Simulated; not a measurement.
# V_Ba in BaSnF6 (R-3), charge −2, part 2 of 2

Wanted: the geometry of V_Ba at charge −2 in BaSnF6 (R-3), and the states that it brings. We take a cell of 64 host atoms with 1 Ba taken out.

Plane-wave PAW DFT, PBEsol; relaxation and single points of a defect supercell at fixed charge in a uniform background.

So far: The structure; Relaxation, PBEsol.

### 3. Single point

Level of this step: plane-wave PAW DFT, PBEsol; single point of a charged defect supercell on the structure relaxed with PBEsol.

The relaxed structure is kept and the sampling changed to a 2×2×2 shifted mesh. This run also reports how far each state near the gap is spread.

The sampling is now a 2×2×2 shifted mesh.

qm2.point/input.yaml

```yaml
crystal:
  checkpoint: "../qm2.relax.run"
  host: checkpoint
total_charge: -2
basis:
  ecutwfc: 420
  xc_grid: 2
hamiltonian:
  xc: pbesol
kpoints:
  mp_grid: { grid: [2, 2, 2], shift: [0.5, 0.5, 0.5] }
scf:
  occupations: { method: fermi_dirac, width: 0.01 }
  max_iter: 80
output:
  forces: true
  eigenvalues: true
  charged_corrections:
    epsilon: [2.44, 2.44, 2.55]
    static_epsilon: [10.54, 10.54, 10.08]
    defect_position: [0.5, 0.5, 0.5]
  eigenstates: { localisation: true }
  populations: true
checkpoint:
  read: "../qm2.relax.run"
  write: "../qm2.point.run"
  compress: false
  write_wavefunctions: false
  write_every: 100000
```

The run is started by

```console
> dft run input.yaml --threads 4 --pin off --max-ram 14131MiB --backend cpu --events-out ev --progress --plain --runs-dir out
```

Numbers of over 12 decimals in the logs are rounded to 6 here.

What it wrote:

```text
[...]
crystal.checkpoint: the structure is that of <dir>, a `relax` run, at its step 5: its result, under pbesol at a charge of -2 e; 63 atoms read, 0 with a starting moment; crystal.structure_sha256 for this input is
[...]
Crystal: 63 atoms, lattice volume = 935.830 Å³
Basis set: ecut = 420 eV, 18341 PW (Γ), exchange–correlation on 144×144×144 points (8 copies of the dense FFT grid, shifted against one another)
Bands: 323, of which v1, the nominal top of the filled ones, is band 260 counted from 1 (259 counted from 0)
Symmetry: 1 space group operations
[...]
k-points: 4 of 8 (time reversal used)
[...]
Stability of the state it starts from, as read at its close in the unpolarized treatment: not read negative (Ritz values of 1 − χ₀K, real part plus size of imaginary part, from 1.1 to 1.4, by its mixing steps under no symmetry)
[...]
iter 1 solved again at ethr=6.47e-8 eV; its pass at ethr=3.10e-3 eV (dr2=3.36e-4 eV) is discarded
[...]
SCF iter   3: F=-127101.184750 eV  HF=-127101.184750 eV  |F-HF|=3.80e-8  |Δ(HF+E_count)|=   1.98e-7  Δρ=5.17e-6  dr2=8.07e-8  ethr=1.92e-11  ⟨swp⟩=10.8  Hψ=6704  notcnv=0
SCF 1 converged in 3 iterations: F = -127101.184750 eV  dr2 = 8.07e-8
[...]
SCF converged after 3 iterations
Free energy (F): -127101.184750 eV
[...]
Internal energy: -127101.184750 eV  (E = F + TS)
E sigma→0 (E₀):  -127101.184750 eV
Fermi energy:    5.564172 eV
[...]
--- Forces (eV/Å), atoms counted from 1 ---
  atom   1  Ba     0.00030169    -0.00066546     0.00006453
  atom   2  Sn     0.00021771     0.00019914    -0.00238150
  [... 2 atoms left out ...]
  atom   5  F     -0.00001261    -0.00065510     0.00122703
  [... 9 atoms left out ...]
  atom  15  F      0.00062694     0.00072259    -0.00103495
  [... 5 atoms left out ...]
  atom  21  F      0.00003583    -0.00077152    -0.00049392
  [... 6 atoms left out ...]
  atom  28  F     -0.00007654     0.00013375     0.00056211
  [... 9 atoms left out ...]
  atom  38  F     -0.00026011    -0.00076694    -0.00078720
  [... 9 atoms left out ...]
  atom  48  F      0.00004355     0.00085002     0.00052884
  [... 2 atoms left out ...]
  atom  51  F      0.00004298    -0.00093928    -0.00097305
  [... 6 atoms left out ...]
  atom  58  F     -0.00083884     0.00008446    -0.00108522
  atom  59  F      0.00051260     0.00052717     0.00014467
  [... 3 atoms left out ...]
  atom  63  F     -0.00105641     0.00026936    -0.00048845
  max |Σ_I F_I| component: 2.01e-5 eV/Å
[...]
F Makov-Payne    = n/a  (the rows are of the electrons' constant alone; dft place-levels tells what screens the charge)
[...]
--- Band table (eV) ---
[...]
[... further k-points left out ...]
--- Löwdin populations: 63 sites ---
  site symbol       q [e]
     0     Ba      8.1881
     1     Sn     12.0383
  [... 2 atoms left out ...]
     4      F      7.5598
  [... 9 atoms left out ...]
    14      F      7.5408
  [... 5 atoms left out ...]
    20      F      7.5408
  [... 6 atoms left out ...]
    27      F      7.5407
  [... 9 atoms left out ...]
    37      F      7.5408
  [... 9 atoms left out ...]
    47      F      7.5407
  [... 2 atoms left out ...]
    50      F      7.5408
  [... 6 atoms left out ...]
    57      F      7.5599
    58      F      7.5598
  [... 3 atoms left out ...]
    62      F      7.5598
  spilling = 0.005524 (of n_electrons = 520.000000)
```

Wall time 70 s (4 threads of Arm Neoverse V2, shared host); peak memory 5.2 GiB; 4.6 min of CPU time.

Reading the cycles: dr2 is the Hartree energy of the density residual (eV), the measure of convergence; HF is the Harris–Foulkes estimate of the energy, which meets the free energy F at convergence.

Under PBEsol at a 2×2×2 shifted mesh the largest force component on this structure is 0.00 eV/Å.

From eigenstates.tsv, first k-point; energies on the run's zero. The participation number counts the atoms that a state is spread over, of 63; bands count from 0.

```csv
spin,band,energy (eV),occupation,participation,largest share on,share
both,254,2.672,2.00,23.8,F62,0.08
both,255,2.672,2.00,24.0,F8,0.07
both,256,2.694,2.00,24.0,F15,0.07
both,257,2.694,2.00,23.8,F28,0.07
both,258,2.769,2.00,22.7,F62,0.07
both,259,2.786,2.00,19.9,F8,0.07
both,260,8.474,0.00,47.2,Sn10,0.04
both,261,8.818,0.00,31.6,Sn10,0.07
both,262,8.818,0.00,31.6,Sn26,0.09
both,263,9.016,0.00,44.8,Sn57,0.05
both,264,9.021,0.00,26.0,Sn18,0.09
```

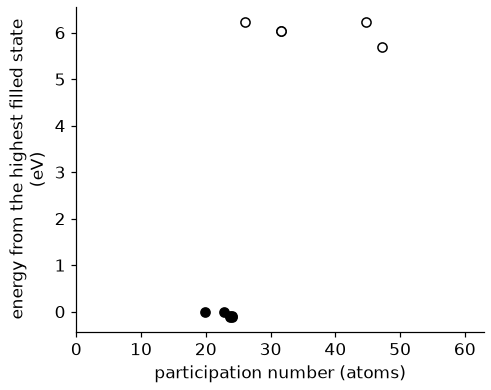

States next to the filling edge at the first k-point: energy against spread. Filled marks are occupied, open marks empty.

Under PBEsol at the first k-point of a 2×2×2 shifted mesh, the highest filled state is spread over 20 of 63 atoms, and the lowest empty one, 5.69 eV above it, is spread over 47 of 63 atoms.

Valence electrons by atom (Löwdin), nearest atoms first, with the excess over far atoms of the same element, which can also hold differences between inequivalent host sites (the log counts sites from 0):

```csv
atom,distance from the centre (Å),electrons,excess
F48,2.92,7.541,-0.039
F15,2.92,7.541,-0.038
F28,2.92,7.541,-0.039
F38,2.93,7.541,-0.038
F51,2.93,7.541,-0.039
F21,2.93,7.541,-0.038
F58,3.12,7.560,-0.019
F63,3.12,7.560,-0.019
```

### 4. Outcome

| Quantity | Value |
| --- | --- |
| charge | −2 |
| total moment | none, the run has no spin polarisation |
| energy gained in the first finished relaxation of this state as set up | 2.01 eV, from the randomly displaced start |
| largest displacement from the ideal sites | 0.23 Å |
| atoms nearest to the centre | F 2.92, F 2.92, F 2.92, F 2.93, F 2.93, F 2.93 Å |
| highest filled state at the first k-point | spread over 20 of 63 atoms |
| lowest empty state at the first k-point | 5.69 eV above it, spread over 47 of 63 atoms |

In words: At charge −2 the cell relaxes by 2.01 eV from its start (a figure that depends in part on that start) in its first finished relaxation; after the last one (PBEsol) atoms stand up to 0.23 Å from the ideal sites; at the first k-point the highest filled state is spread over 20 of 63 atoms and the lowest empty one lies 5.69 eV above it. The energy fell by 2.010 eV from the randomly displaced start; against the sites as typed, F7 ends farthest off, by 0.23 Å, once the mean shift is taken out. What this leaves open: PBEsol makes the gap too small and tends to spread out bound carriers; spin–orbit coupling, which can matter with heavy atoms, is left out.

[Logs are printed without paths, hosts, clocks, repeated set-up lines and the standing remarks that a program may print on its own settings, such as how far it seeks lower states.]

[Hosts, paths, dates, database ids (printed as entryN), source tags and the programs' standing remarks are cut or masked in the printed files.]

[A defect's name tells the site on which it was built; relaxed atoms can leave that site.]

[For some hosts the program warned that the k-mesh of the response run may be too coarse for force constants and the static dielectric constant; such warnings are not shown here.]
